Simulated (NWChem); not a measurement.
# CH2N2 (SMILES N#CN): B3LYP/6-31G(d) (spherical functions)

Aim: energy and forces of CH2N2. 

Program for the calculation: NWChem 7.3.0.

**Measured values to compare with.**

From NIST CCCBDB, for the gas: dipole moment 4.32 D.

The runs below are set against these values where they give the same quantity.

## 1. The molecule

CH2N2 has 5 atoms, charge 0, and is taken as a singlet. SMILES: `N#CN`. The coordinates come from a PBE0-D4/def2-TZVP relaxation.

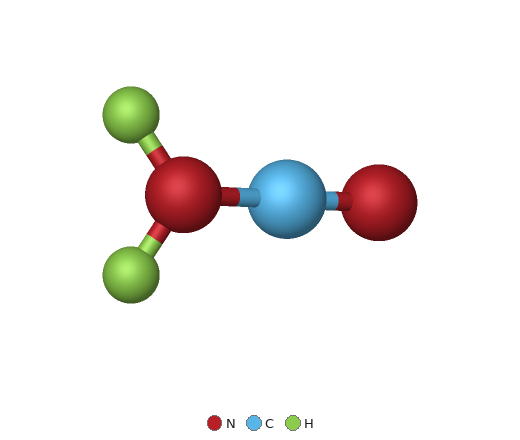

Viewed from a chosen angle; nitrogen red, carbon blue, hydrogen green.

## 2. Energy and forces at B3LYP/6-31G(d) (spherical functions)

run.py reads:

```python
from ase import Atoms
from ase.calculators.nwchem import NWChem

atoms = Atoms('NCNHH', positions=[
    [0.447810, -1.270520, 1.345510],
    [0.216740, -0.523780, 0.496350],
    [-0.007960, 0.313840, -0.518670],
    [-0.900000, 0.205110, -0.976640],
    [0.243420, 1.275350, -0.346570],
])

calc = NWChem(
    label='ch2n2',
    theory='dft',
    memory='2200 mb',
    basis='6-31G*',
    basispar='spherical bse',
    dft={'xc': 'b3lyp', 'mult': '1', 'grid': 'xfine', 'convergence': 'energy 1e-08', 'iterations': '100', 'mulliken': None},
)
atoms.calc = calc

forces = atoms.get_forces()
print(f"energy = {atoms.get_potential_energy():.6f} eV")
print("forces (eV/A):")
for s, f in zip(atoms.symbols, forces):
    print(f"{s:2s} {f[0]:10.5f} {f[1]:10.5f} {f[2]:10.5f}")
print("dipole (e A):", atoms.get_dipole_moment().round(4))
```

Started as:

```sh
export ASE_NWCHEM_COMMAND="nwchem PREFIX.nwi > PREFIX.nwo"
python run.py
```

Standard output:

```text
energy = -4048.396435 eV
forces (eV/A):
N     0.28920   -0.95100    1.09051
C    -0.16913    0.53957   -0.60945
N     0.06078    0.15761   -0.37723
H    -0.19895    0.02545   -0.11169
H     0.01810    0.22831    0.00792
dipole (e A): [-0.3516  0.6908 -0.5354]
```

The calculator wrote ch2n2.nwi:

```
title "ch2n2"

permanent_dir ch2n2

scratch_dir ch2n2

start ch2n2

geometry units angstrom nocenter noautosym noautoz
  N  4.4780999999999999e-01 -1.2705200000000001e+00 1.3455100000000000e+00
  C  2.1673999999999999e-01 -5.2378000000000002e-01 4.9635000000000001e-01
  N  -7.9600000000000001e-03 3.1384000000000001e-01 -5.1866999999999996e-01
  H  -9.0000000000000002e-01 2.0510999999999999e-01 -9.7663999999999995e-01
  H  2.4342000000000000e-01 1.2753500000000000e+00 -3.4656999999999999e-01
end

memory 2200 mb

basis spherical bse noprint
   * library 6-31G*
end

dft
  xc b3lyp
  mult 1
  grid xfine
  convergence energy 1e-08
  iterations 100
  mulliken
end

task dft gradient
```

ch2n2.nwo (excerpt; [...] marks lines left out):

```text
[...]
          Wavefunction type:  closed shell.
          No. of atoms     :     5
          No. of electrons :    22
[...]
          Charge           :     0
          Spin multiplicity:     1
[...]
          AO basis - number of functions:    46
[...]
              XC Information
              --------------
                         B3LYP Method XC Potential
                     Hartree-Fock (Exact) Exchange  0.200
                        Slater Exchange Functional  0.800 local
                    Becke 1988 Exchange Functional  0.720 non-local
              Lee-Yang-Parr Correlation Functional  0.810
                  VWN I RPA Correlation Functional  0.190 local
[...]
 d= 0,ls=0.0,diis     1   -148.6703702597 -2.08D+02  3.82D-02  7.70D-01     2.1
[...]
 d= 0,ls=0.0,diis    11   -148.7758260838 -4.47D-11  1.88D-07  1.69D-10    15.5
         Total DFT energy =     -148.775826083764
      One electron energy =     -318.477624300181
           Coulomb energy =      130.070400808123
    Exchange-Corr. energy =      -19.965127208603
 Nuclear repulsion energy =       59.596524616897
[...]
      Total Density - Mulliken Population Analysis
     ---------------------------------------------
    Atom       Charge   Shell Charges
 -----------   ------   -------------------------------------------------------
    1 N    7     7.30   2.00  0.85  2.27  0.85  1.29  0.04
    2 C    6     5.70   2.00  0.69  2.03  0.22  0.69  0.07
    3 N    7     7.73   2.00  0.77  2.58  0.83  1.53  0.03
    4 H    1     0.63   0.50  0.14
    5 H    1     0.63   0.50  0.14
[...]
  wavefunction    = closed shell
                         DFT ENERGY GRADIENTS
    atom               coordinates                        gradient
                 x          y          z           x          y          z
   1 N       0.846238  -2.400935   2.542645   -0.005624   0.018494  -0.021207
   2 C       0.409579  -0.989801   0.937965    0.003289  -0.010493   0.011852
   3 N      -0.015042   0.593072  -0.980144   -0.001182  -0.003065   0.007336
   4 H      -1.700753   0.387602  -1.845582    0.003869  -0.000495   0.002172
   5 H       0.459997   2.410062  -0.654922   -0.000352  -0.004440  -0.000154
[...]
```

Wall time 21 s (1 thread of Intel Xeon Platinum 8259CL at 2.50GHz (Skylake/Cascade Lake), shared host); peak memory 0.13 GiB.

## 3. Outcome

Level: B3LYP/6-31G* (spherical functions).

| quantity | value |
| --- | --- |
| total energy | -148.77583 Eh |
| dipole moment | 4.53 D |
| HOMO energy | -7.38 eV |
| LUMO energy | 1.06 eV |
| HOMO–LUMO gap | 8.44 eV |
| largest force on an atom | 1.476 eV/Å |

In words: The largest force is 1.48 eV/Å: the shape isn't a stationary point for this species at this level. The measured dipole moment is 4.32 D (NIST CCCBDB); the computed value is 0.21 D (5 %) too high.
